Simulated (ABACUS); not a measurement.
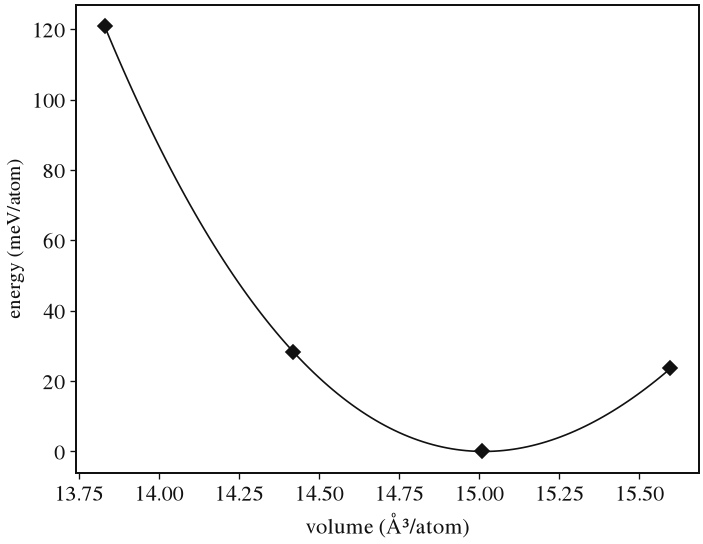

The figure shows the energy against volume for Re, space group P6_3/mmc (No. 194).

Starting cell:
```
CELL_PARAMETERS angstrom
2.76080 0.00000 0.00000
-1.38040 2.39092 0.00000
0.00000 0.00000 4.45820
ATOMIC_POSITIONS crystal
Re 0.66667 0.33333 0.75000
Re 0.33333 0.66667 0.25000
```

Computed with ABACUS 3.10.1: DFT in plane waves or numerical atomic orbitals with pseudopotentials, no spin polarisation; energies at scaled volumes of the given cell, shape and fractions fixed, counted from the fit's minimum, third-order Birch-Murnaghan fit. Level: BP86.

- k mesh: 9×9×5
- occupations: Fermi–Dirac
- smearing width: 0.05 eV
- potentials: PseudoDojo NC SR 0.5 PBE standard
- wave cutoff: 993.2 eV
- density cutoff: 3973 eV
- program settings: basis pw

From this curve and the settings, what does the calculation give for the pressure at the same points?

The pressure falls from 35.13 GPa at volume 13.83 Å³/atom to −12.60 GPa at 15.60 Å³/atom, and changes sign near 15.01 Å³/atom.

```json
{"volume (Å³/atom)": "13.83", "pressure (GPa)": "35.13"}
{"volume (Å³/atom)": "14.42", "pressure (GPa)": "15.73"}
{"volume (Å³/atom)": "15.01", "pressure (GPa)": "0.06"}
{"volume (Å³/atom)": "15.60", "pressure (GPa)": "-12.60"}
```

Caveats: shape and atomic fractions are frozen while scaling, which makes layered, chain and framework solids too stiff.

Time and hardware: 5 timed runs behind this (BP86 equation of state; inputs of 2 atoms) took 5.1 to 31 s of wall time each (median 8.3 s), on 4 MPI ranks of Intel Xeon Platinum 8488C (Sapphire Rapids). Launch command: `OMP_NUM_THREADS=1 mpirun -np 4 abacus > log`. The hosts were shared with other jobs, which can slow a run.
